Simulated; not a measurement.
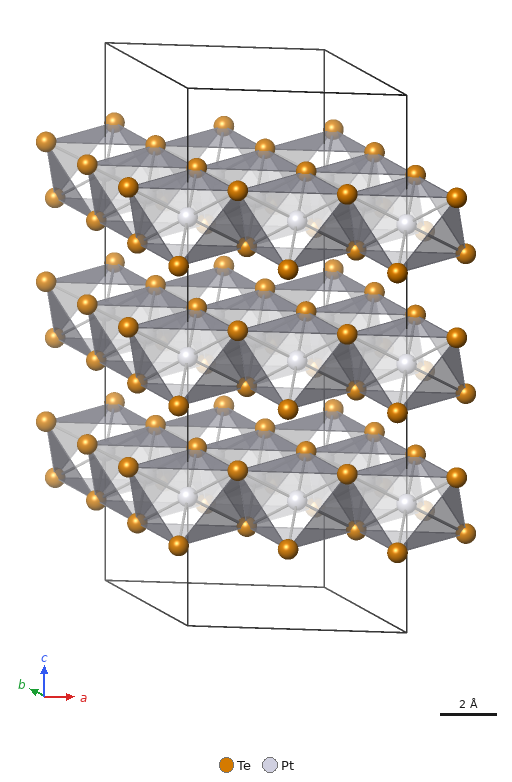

Figure 1. The input geometry (polyhedral view of the 2 × 2 repeat of the cell, with the vacuum cut short, seen slightly off an axis; polyhedra are completed across the faces of the cell). An atom can appear more than once, as a periodic image.

Run report: PtTe$_{2}$, geometry relaxation (part 1 of 2)

System: PtTe$_{2}$ (slab, 9 atoms in the cell).
Method: DFT LDA, scalar-relativistic, plane waves, PAW, no spin polarisation.

The structure derives from an entry of the Crystallography Open Database. The input holds or restrains some coordinates. Forces given for the steps count only the free coordinates. It belongs to a series of runs on one base structure; here: clean surface, atoms relaxed.

**What the program printed**
```
Engine: dft, x86_64-unknown-linux-gnu
Pseudopotentials: kind: paw
Pseudopotential: Te, paw, valence charge 16, recommended cutoff 420 eV (normal), Te.paw
Pseudopotential: Pt, paw, valence charge 18, recommended cutoff 420 eV (normal), Pt.paw
Functional definition: SPW92
  exchange = slater_x
  correlation = pw_c
Crystal: 9 atoms, lattice volume = 433.843 Å³
Basis set: ecut = 420 eV, 8515 PW (Γ)
Bands: 90, of which v1, the nominal top of the filled ones, is band 75 counted from 1 (74 counted from 0)
Symmetry: 6 space group operations
k-points: 12 of 81 (time reversal used)
Non-local potential: Te, projectors of the file, l = 0: 2, l = 1: 2, l = 2: 2, l = 3: 2
Non-local potential: Pt, projectors of the file, l = 0: 3, l = 1: 2, l = 2: 2, l = 3: 1
PAW form: soft (Blöchl's): semilocal exchange-correlation on the pseudo side does not see the compensation charge
PAW frozen core: Te, regenerated for the run's functional, and the local potential with it (the file was generated under x = pbe(κ = 0.804, μ = 0.2195149727645171), c = pbe(β = 0.06672455060314922))
PAW frozen core: Pt, regenerated for the run's functional, and the local potential with it (the file was generated under x = pbe(κ = 0.804, μ = 0.2195149727645171), c = pbe(β = 0.06672455060314922))
PAW one-centre angular grid: Te, 590 points (default); XC on 64 Gauss nodes
PAW one-centre angular grid: Pt, 590 points (default); XC on 64 Gauss nodes
Initial density: superposition of atomic densities (neutral atoms: chi_scale 0, normalization atom), corrected by the library's trained network
Initial wavefunctions: pseudopotential atomic-orbital guess
Functional: x = slater, c = lda
SCF iter   1: F=—  HF=-77701.387152 eV  |F-HF|=—  |Δ(HF+E_count)|=         —  Δρ=4.38e-3  dr2=6.00e-2  ethr=1.77e-3  p=0.000 e·Å  D=2.27e-13 V/Å  ΔV_dip=-0.00 eV  dr2_dipole=1.03e-11  V_vac-E_F(+/−)=4.60/4.60 eV  ⟨swp⟩=9.9  Hψ=4895  notcnv=0  defer=22
efield: sawtooth ramp at fractional position 0.9800 (placed from the atoms, in the widest stretch of the axis that holds none; the zero of the levels goes with the place), width 0.0400; the density the first Hamiltonian is built on has a dipole p = 0.000 e·Å; the dipole correction subtracts the counter field D = 2.27e-13 V/Å, which shifts the + side's vacuum level by -0.00 eV against the − side's; the planar-averaged density in the ramp window peaks in size at 4.4e-6 e/Å³
preconditioner: auto → LDOS  [insulator: Δε(μ)=0.064 eV  Ē_g=8.872 eV  σ=0.050 eV  W_gap=0.60  n_scr=100 (ndim 8)  ℏωp=14.5 eV  f_vac=0.480  D(μ)=3.98/eV (n_scr^D=12)  ε∞_Penn≈3.7  β→1.0]
SCF iter   2: F=—  HF=-77701.371456 eV  |F-HF|=—  |Δ(HF+E_count)|=   1.57e-2  Δρ=1.84e-3  dr2=1.89e-2  ethr=4.00e-5  p=0.000 e·Å  D=1.09e-5 V/Å  ΔV_dip=-0.00 eV  dr2_dipole=4.04e-9  V_vac-E_F(+/−)=4.49/4.49 eV  ⟨swp⟩=2.7  Hψ=2321  notcnv=0  defer=102
SCF iter   3: F=—  HF=-77701.365580 eV  |F-HF|=—  |Δ(HF+E_count)|=   5.88e-3  Δρ=6.60e-4  dr2=3.21e-3  ethr=1.26e-5  p=0.000 e·Å  D=2.43e-6 V/Å  ΔV_dip=-0.00 eV  dr2_dipole=1.23e-9  V_vac-E_F(+/−)=4.52/4.52 eV  ⟨swp⟩=2.0  Hψ=1812  notcnv=0  defer=102
SCF iter   4: F=—  HF=-77701.364606 eV  |F-HF|=—  |Δ(HF+E_count)|=   9.74e-4  Δρ=1.23e-4  dr2=5.58e-5  ethr=2.14e-6  p=0.000 e·Å  D=1.19e-6 V/Å  ΔV_dip=-0.00 eV  dr2_dipole=2.11e-10  V_vac-E_F(+/−)=4.50/4.50 eV  ⟨swp⟩=2.1  Hψ=1619  notcnv=0  defer=102
iter 5 did not close the SCF: its close was put off for the readings that it lacked (scf_convergence_deferred on its scf_iter line)
SCF iter   5: F=-77701.364610 eV  HF=-77701.364607 eV  |F-HF|=3.64e-6  |Δ(HF+E_count)|=   7.02e-7  Δρ=3.30e-5  dr2=8.87e-6  ethr=3.72e-8  p=0.000 e·Å  D=4.02e-7 V/Å  ΔV_dip=-0.00 eV  dr2_dipole=4.52e-14  V_vac-E_F(+/−)=4.50/4.50 eV  ⟨swp⟩=2.0  Hψ=1736  notcnv=0  defer=102
SCF iter   6: F=-77701.364615 eV  HF=-77701.364615 eV  |F-HF|=3.28e-7  |Δ(HF+E_count)|=   8.43e-6  Δρ=8.36e-6  dr2=5.59e-7  ethr=5.91e-9  p=-0.000 e·Å  D=-6.55e-8 V/Å  ΔV_dip=0.00 eV  dr2_dipole=4.57e-12  V_vac-E_F(+/−)=4.50/4.50 eV  ⟨swp⟩=12.8  Hψ=5350  notcnv=0
SCF 1 converged in 6 iterations: F = -77701.364615 eV  dr2 = 5.59e-7
  greatest PAW one-centre occupation: 1.000 electrons in one spin orbital (limit 2), on the Pt atom at site 4 (counted from 0), in its partial waves of l = 0
relax step   1: F+E_penalty+E_count = -77701.36461541 eV  Δ(F+E_penalty+E_count) = +0.000e0 eV  max|allowed force component| = 5.722e-1 eV/Å  Δτ_max = 0.0000 Å  (6 SCF iters, dr2 threshold 4.00e-5 eV, accepted)
Initial density: handed on by an earlier stage of this run
Initial wavefunctions: those handed on with the density
iter 1 solved again at ethr=1.58e-4 eV; its pass at ethr=3.10e-3 eV (dr2=2.37e-1 eV) is discarded
SCF iter   1: F=—  HF=-77701.323956 eV  |F-HF|=—  |Δ(HF+E_count)|=         —  Δρ=6.45e-3  dr2=2.37e-1  ethr=1.58e-4  p=-0.000 e·Å  D=-2.70e-7 V/Å  ΔV_dip=0.00 eV  dr2_dipole=1.06e-1  V_vac-E_F(+/−)=4.64/4.64 eV  ⟨swp⟩=1.9  Hψ=3879  notcnv=0  defer=106
efield: sawtooth ramp at fractional position 0.9800 (handed on by an earlier solve), width 0.0400; the density the first Hamiltonian is built on has a dipole p = -0.000 e·Å; the dipole correction subtracts the counter field D = -2.70e-7 V/Å, which shifts the + side's vacuum level by +0.00 eV against the − side's; the planar-averaged density in the ramp window peaks in size at 2.6e-6 e/Å³
preconditioner: auto → LDOS  [metal: Δε(μ)=0.021 eV  Ē_g=8.706 eV  σ=0.050 eV  W_gap=0.23  n_scr=100 (ndim 8)  ℏωp=14.5 eV  f_vac=0.477  D(μ)=5.02/eV (n_scr^D=14)  β→1.0]
SCF iter   2: F=—  HF=-77701.311096 eV  |F-HF|=—  |Δ(HF+E_count)|=   1.29e-2  Δρ=2.33e-3  dr2=8.14e-2  ethr=1.58e-4  p=-0.002 e·Å  D=-9.15e-4 V/Å  ΔV_dip=0.03 eV  dr2_dipole=2.41e-2  V_vac-E_F(+/−)=4.60/4.57 eV  ⟨swp⟩=3.0  Hψ=1887  notcnv=0  defer=106
SCF iter   3: F=—  HF=-77701.304021 eV  |F-HF|=—  |Δ(HF+E_count)|=   7.07e-3  Δρ=1.42e-3  dr2=2.67e-2  ethr=5.43e-5  p=-0.006 e·Å  D=-2.45e-3 V/Å  ΔV_dip=0.08 eV  dr2_dipole=3.76e-3  V_vac-E_F(+/−)=4.63/4.55 eV  ⟨swp⟩=2.7  Hψ=1869  notcnv=0  defer=106
SCF iter   4: F=—  HF=-77701.298670 eV  |F-HF|=—  |Δ(HF+E_count)|=   5.35e-3  Δρ=2.75e-4  dr2=2.00e-3  ethr=1.78e-5  p=-0.006 e·Å  D=-2.61e-3 V/Å  ΔV_dip=0.08 eV  dr2_dipole=1.37e-3  V_vac-E_F(+/−)=4.63/4.54 eV  ⟨swp⟩=2.0  Hψ=1787  notcnv=0  defer=107
SCF iter   5: F=—  HF=-77701.298886 eV  |F-HF|=—  |Δ(HF+E_count)|=   2.17e-4  Δρ=1.20e-4  dr2=1.45e-4  ethr=1.33e-6  p=-0.007 e·Å  D=-3.05e-3 V/Å  ΔV_dip=0.09 eV  dr2_dipole=5.88e-5  V_vac-E_F(+/−)=4.63/4.54 eV  ⟨swp⟩=2.0  Hψ=1250  notcnv=0  defer=107
SCF iter   6: F=-77701.298877 eV  HF=-77701.298885 eV  |F-HF|=8.15e-6  |Δ(HF+E_count)|=   1.77e-6  Δρ=3.65e-5  dr2=1.11e-5  ethr=1.36e-8  p=-0.007 e·Å  D=-3.11e-3 V/Å  ΔV_dip=0.10 eV  dr2_dipole=2.15e-6  V_vac-E_F(+/−)=4.63/4.54 eV  ⟨swp⟩=13.5  Hψ=5804  notcnv=0
SCF 2 converged in 6 iterations: F = -77701.298877 eV  dr2 = 1.11e-5
  greatest PAW one-centre occupation: 1.000 electrons in one spin orbital (limit 2), on the Pt atom at site 1 (counted from 0), in its partial waves of l = 0
relax step   2: F+E_penalty+E_count = -77701.29887653 eV  Δ(F+E_penalty+E_count) = +6.574e-2 eV  max|allowed force component| = 8.926e-1 eV/Å  Δτ_max = 0.1957 Å  (6 SCF iters, dr2 threshold 2.05e-5 eV, rejected (line search))
SCF iter   1: F=—  HF=-77701.423043 eV  |F-HF|=—  |Δ(HF+E_count)|=         —  Δρ=3.41e-3  dr2=1.10e-1  ethr=5.99e-4  p=-0.007 e·Å  D=-3.11e-3 V/Å  ΔV_dip=0.10 eV  dr2_dipole=5.45e-2  V_vac-E_F(+/−)=4.54/4.44 eV  ⟨swp⟩=4.1  Hψ=2172  notcnv=0  defer=108
efield: sawtooth ramp at fractional position 0.9800 (handed on by an earlier solve), width 0.0400; the density the first Hamiltonian is built on has a dipole p = -0.007 e·Å; the dipole correction subtracts the counter field D = -3.11e-3 V/Å, which shifts the + side's vacuum level by +0.10 eV against the − side's; the planar-averaged density in the ramp window peaks in size at 5.9e-6 e/Å³
preconditioner: auto → LDOS  [metal: Δε(μ)=0.047 eV  Ē_g=8.799 eV  σ=0.050 eV  W_gap=0.48  n_scr=100 (ndim 8)  ℏωp=14.5 eV  f_vac=0.481  D(μ)=4.58/eV (n_scr^D=12)  β→1.0]
SCF iter   2: F=—  HF=-77701.417367 eV  |F-HF|=—  |Δ(HF+E_count)|=   5.68e-3  Δρ=1.29e-3  dr2=2.88e-2  ethr=7.32e-5  p=-0.007 e·Å  D=-2.72e-3 V/Å  ΔV_dip=0.08 eV  dr2_dipole=1.17e-2  V_vac-E_F(+/−)=4.57/4.49 eV  ⟨swp⟩=2.3  Hψ=1737  notcnv=0  defer=106
SCF iter   3: F=—  HF=-77701.416493 eV  |F-HF|=—  |Δ(HF+E_count)|=   8.75e-4  Δρ=1.11e-3  dr2=1.14e-2  ethr=1.92e-5  p=-0.003 e·Å  D=-1.11e-3 V/Å  ΔV_dip=0.03 eV  dr2_dipole=8.89e-4  V_vac-E_F(+/−)=4.53/4.50 eV  ⟨swp⟩=2.0  Hψ=1853  notcnv=0  defer=106
SCF iter   4: F=—  HF=-77701.413542 eV  |F-HF|=—  |Δ(HF+E_count)|=   2.95e-3  Δρ=2.03e-4  dr2=9.23e-4  ethr=7.60e-6  p=-0.003 e·Å  D=-1.39e-3 V/Å  ΔV_dip=0.04 eV  dr2_dipole=5.36e-4  V_vac-E_F(+/−)=4.55/4.51 eV  ⟨swp⟩=2.0  Hψ=1808  notcnv=0  defer=106
SCF iter   5: F=—  HF=-77701.413511 eV  |F-HF|=—  |Δ(HF+E_count)|=   3.03e-5  Δρ=7.91e-5  dr2=8.10e-5  ethr=6.15e-7  p=-0.003 e·Å  D=-1.09e-3 V/Å  ΔV_dip=0.03 eV  dr2_dipole=3.54e-5  V_vac-E_F(+/−)=4.54/4.51 eV  ⟨swp⟩=2.0  Hψ=1246  notcnv=0  defer=106
SCF iter   6: F=—  HF=-77701.413762 eV  |F-HF|=—  |Δ(HF+E_count)|=   2.50e-4  Δρ=2.10e-5  dr2=2.91e-6  ethr=5.40e-8  p=-0.002 e·Å  D=-1.02e-3 V/Å  ΔV_dip=0.03 eV  dr2_dipole=6.65e-8  V_vac-E_F(+/−)=4.54/4.51 eV  ⟨swp⟩=2.0  Hψ=1389  notcnv=0  defer=105
SCF iter   7: F=—  HF=-77701.413762 eV  |F-HF|=—  |Δ(HF+E_count)|=   5.12e-7  Δρ=6.36e-6  dr2=3.17e-7  ethr=1.94e-9  p=-0.002 e·Å  D=-1.00e-3 V/Å  ΔV_dip=0.03 eV  dr2_dipole=4.65e-9  V_vac-E_F(+/−)=4.54/4.51 eV  ⟨swp⟩=2.1  Hψ=1735  notcnv=0  defer=105
SCF iter   8: F=-77701.413763 eV  HF=-77701.413763 eV  |F-HF|=2.55e-9  |Δ(HF+E_count)|=   4.27e-7  Δρ=1.87e-6  dr2=5.17e-8  ethr=6.67e-11  p=-0.002 e·Å  D=-9.99e-4 V/Å  ΔV_dip=0.03 eV  dr2_dipole=1.22e-9  V_vac-E_F(+/−)=4.54/4.51 eV  ⟨swp⟩=14.4  Hψ=5065  notcnv=0
SCF 3 converged in 8 iterations: F = -77701.413763 eV  dr2 = 5.17e-8
relax step   3: F+E_penalty+E_count = -77701.41376270 eV  Δ(F+E_penalty+E_count) = -4.915e-2 eV  max|allowed force component| = 7.398e-2 eV/Å  Δτ_max = 0.0941 Å  (8 SCF iters, accepted)
SCF iter   1: F=—  HF=-77701.423763 eV  |F-HF|=—  |Δ(HF+E_count)|=         —  Δρ=5.09e-3  dr2=3.23e-2  ethr=6.22e-4  p=-0.002 e·Å  D=-9.98e-4 V/Å  ΔV_dip=0.03 eV  dr2_dipole=1.37e-3  V_vac-E_F(+/−)=4.54/4.50 eV  ⟨swp⟩=4.8  Hψ=2199  notcnv=0  defer=106
efield: sawtooth ramp at fractional position 0.9800 (handed on by an earlier solve), width 0.0400; the density the first Hamiltonian is built on has a dipole p = -0.002 e·Å; the dipole correction subtracts the counter field D = -9.98e-4 V/Å, which shifts the + side's vacuum level by +0.03 eV against the − side's; the planar-averaged density in the ramp window peaks in size at 4.5e-6 e/Å³
preconditioner: auto → LDOS  [insulator: Δε(μ)=0.061 eV  Ē_g=8.828 eV  σ=0.050 eV  W_gap=0.58  n_scr=100 (ndim 8)  ℏωp=14.5 eV  f_vac=0.484  D(μ)=4.17/eV (n_scr^D=12)  ε∞_Penn≈3.7  β→1.0]
SCF iter   2: F=—  HF=-77701.418899 eV  |F-HF|=—  |Δ(HF+E_count)|=   4.86e-3  Δρ=1.21e-3  dr2=1.43e-2  ethr=2.15e-5  p=-0.002 e·Å  D=-9.84e-4 V/Å  ΔV_dip=0.03 eV  dr2_dipole=1.16e-3  V_vac-E_F(+/−)=4.54/4.51 eV  ⟨swp⟩=2.6  Hψ=2157  notcnv=0  defer=108
SCF iter   3: F=—  HF=-77701.415856 eV  |F-HF|=—  |Δ(HF+E_count)|=   3.04e-3  Δρ=5.17e-4  dr2=3.12e-3  ethr=9.55e-6  p=-0.002 e·Å  D=-7.99e-4 V/Å  ΔV_dip=0.02 eV  dr2_dipole=3.32e-7  V_vac-E_F(+/−)=4.53/4.51 eV  ⟨swp⟩=2.1  Hψ=1819  notcnv=0  defer=108
SCF iter   4: F=—  HF=-77701.415200 eV  |F-HF|=—  |Δ(HF+E_count)|=   6.56e-4  Δρ=1.25e-4  dr2=1.54e-4  ethr=2.08e-6  p=-0.003 e·Å  D=-1.09e-3 V/Å  ΔV_dip=0.03 eV  dr2_dipole=1.72e-5  V_vac-E_F(+/−)=4.54/4.51 eV  ⟨swp⟩=2.0  Hψ=1744  notcnv=0  defer=108
SCF iter   5: F=—  HF=-77701.415165 eV  |F-HF|=—  |Δ(HF+E_count)|=   3.50e-5  Δρ=3.01e-5  dr2=2.68e-5  ethr=1.02e-7  p=-0.003 e·Å  D=-1.12e-3 V/Å  ΔV_dip=0.03 eV  dr2_dipole=7.05e-6  V_vac-E_F(+/−)=4.54/4.51 eV  ⟨swp⟩=2.3  Hψ=1792  notcnv=0  defer=108
SCF iter   6: F=—  HF=-77701.415427 eV  |F-HF|=—  |Δ(HF+E_count)|=   2.62e-4  Δρ=1.38e-5  dr2=1.56e-6  ethr=1.78e-8  p=-0.003 e·Å  D=-1.13e-3 V/Å  ΔV_dip=0.04 eV  dr2_dipole=3.48e-7  V_vac-E_F(+/−)=4.54/4.51 eV  ⟨swp⟩=2.0  Hψ=1729  notcnv=0  defer=108
SCF iter   7: F=—  HF=-77701.415427 eV  |F-HF|=—  |Δ(HF+E_count)|=   5.39e-8  Δρ=3.83e-6  dr2=1.58e-7  ethr=1.04e-9  p=-0.003 e·Å  D=-1.13e-3 V/Å  ΔV_dip=0.03 eV  dr2_dipole=2.23e-8  V_vac-E_F(+/−)=4.54/4.51 eV  ⟨swp⟩=2.1  Hψ=1733  notcnv=0  defer=108
SCF iter   8: F=-77701.415427 eV  HF=-77701.415427 eV  |F-HF|=6.11e-10  |Δ(HF+E_count)|=   9.69e-9  Δρ=1.32e-6  dr2=1.52e-8  ethr=6.67e-11  p=-0.003 e·Å  D=-1.12e-3 V/Å  ΔV_dip=0.03 eV  dr2_dipole=8.90e-10  V_vac-E_F(+/−)=4.54/4.51 eV  ⟨swp⟩=14.2  Hψ=5071  notcnv=0
SCF 4 converged in 8 iterations: F = -77701.415427 eV  dr2 = 1.52e-8
relax step   4: F+E_penalty+E_count = -77701.41542659 eV  Δ(F+E_penalty+E_count) = -1.664e-3 eV  max|allowed force component| = 4.731e-2 eV/Å  Δτ_max = 0.0969 Å  (8 SCF iters, accepted)
SCF iter   1: F=—  HF=-77701.416537 eV  |F-HF|=—  |Δ(HF+E_count)|=         —  Δρ=1.28e-3  dr2=2.07e-3  ethr=1.76e-5  p=-0.003 e·Å  D=-1.12e-3 V/Å  ΔV_dip=0.03 eV  dr2_dipole=4.10e-6  V_vac-E_F(+/−)=4.54/4.51 eV  ⟨swp⟩=3.2  Hψ=2456  notcnv=0  defer=109
efield: sawtooth ramp at fractional position 0.9800 (handed on by an earlier solve), width 0.0400; the density the first Hamiltonian is built on has a dipole p = -0.003 e·Å; the dipole correction subtracts the counter field D = -1.12e-3 V/Å, which shifts the + side's vacuum level by +0.03 eV against the − side's; the planar-averaged density in the ramp window peaks in size at 4.8e-6 e/Å³
preconditioner: auto → LDOS  [insulator: Δε(μ)=0.055 eV  Ē_g=8.825 eV  σ=0.050 eV  W_gap=0.54  n_scr=100 (ndim 8)  ℏωp=14.5 eV  f_vac=0.482  D(μ)=4.27/eV (n_scr^D=12)  ε∞_Penn≈3.7  β→1.0]
SCF iter   2: F=—  HF=-77701.416219 eV  |F-HF|=—  |Δ(HF+E_count)|=   3.18e-4  Δρ=3.27e-4  dr2=1.02e-3  ethr=1.38e-6  p=-0.002 e·Å  D=-9.92e-4 V/Å  ΔV_dip=0.03 eV  dr2_dipole=6.89e-5  V_vac-E_F(+/−)=4.54/4.51 eV  ⟨swp⟩=2.3  Hψ=2069  notcnv=0  defer=109
SCF iter   3: F=—  HF=-77701.415995 eV  |F-HF|=—  |Δ(HF+E_count)|=   2.24e-4  Δρ=1.22e-4  dr2=1.73e-4  ethr=6.82e-7  p=-0.002 e·Å  D=-1.04e-3 V/Å  ΔV_dip=0.03 eV  dr2_dipole=8.74e-9  V_vac-E_F(+/−)=4.54/4.51 eV  ⟨swp⟩=2.0  Hψ=1788  notcnv=0  defer=109
SCF iter   4: F=—  HF=-77701.415966 eV  |F-HF|=—  |Δ(HF+E_count)|=   2.90e-5  Δρ=2.28e-5  dr2=5.89e-6  ethr=1.15e-7  p=-0.002 e·Å  D=-9.55e-4 V/Å  ΔV_dip=0.03 eV  dr2_dipole=1.07e-6  V_vac-E_F(+/−)=4.54/4.51 eV  ⟨swp⟩=2.1  Hψ=1764  notcnv=0  defer=109
SCF iter   5: F=—  HF=-77701.416218 eV  |F-HF|=—  |Δ(HF+E_count)|=   2.52e-4  Δρ=7.26e-6  dr2=1.49e-6  ethr=3.93e-9  p=-0.002 e·Å  D=-9.44e-4 V/Å  ΔV_dip=0.03 eV  dr2_dipole=4.03e-7  V_vac-E_F(+/−)=4.54/4.51 eV  ⟨swp⟩=2.0  Hψ=1763  notcnv=0  defer=109
SCF iter   6: F=—  HF=-77701.416218 eV  |F-HF|=—  |Δ(HF+E_count)|=   1.40e-7  Δρ=3.36e-6  dr2=1.28e-7  ethr=9.94e-10  p=-0.002 e·Å  D=-9.39e-4 V/Å  ΔV_dip=0.03 eV  dr2_dipole=3.90e-8  V_vac-E_F(+/−)=4.54/4.51 eV  ⟨swp⟩=2.0  Hψ=1731  notcnv=0  defer=109
SCF iter   7: F=-77701.416218 eV  HF=-77701.416218 eV  |F-HF|=5.33e-9  |Δ(HF+E_count)|=   5.75e-8  Δρ=1.01e-6  dr2=1.46e-8  ethr=6.67e-11  p=-0.002 e·Å  D=-9.40e-4 V/Å  ΔV_dip=0.03 eV  dr2_dipole=2.50e-9  V_vac-E_F(+/−)=4.54/4.51 eV  ⟨swp⟩=12.8  Hψ=4725  notcnv=0
SCF 5 converged in 7 iterations: F = -77701.416218 eV  dr2 = 1.46e-8
relax step   5: F+E_penalty+E_count = -77701.41621836 eV  Δ(F+E_penalty+E_count) = -7.918e-4 eV  max|allowed force component| = 2.718e-2 eV/Å  Δτ_max = 0.0290 Å  (7 SCF iters, accepted)
```

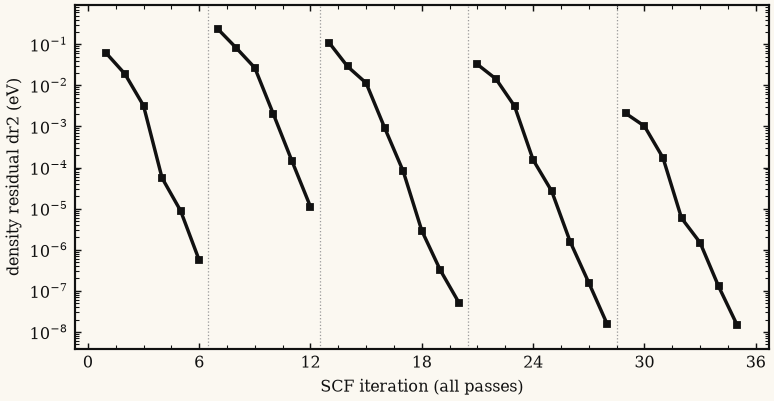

Figure 2. Convergence of the self-consistent field: density residual dr2 against the SCF iteration. The dotted lines part the SCF passes of the relaxation: geometry steps, rejected trials and re-solves on a re-selected basis. The 5 passes take 6 to 8 iterations each, 35 in all.

Timing: the LDA relaxation behind this (9 atoms in its input) took 68 s (wall time) on 2 threads of Intel Xeon 6975P-C (Granite Rapids), with a peak memory of 1 GiB. Command: `dft run input.yaml --threads 2 --pin off --max-ram 4423MiB --backend cpu --events-out ev --progress --plain --runs-dir out`. The host was shared with other jobs. The program was a development build.
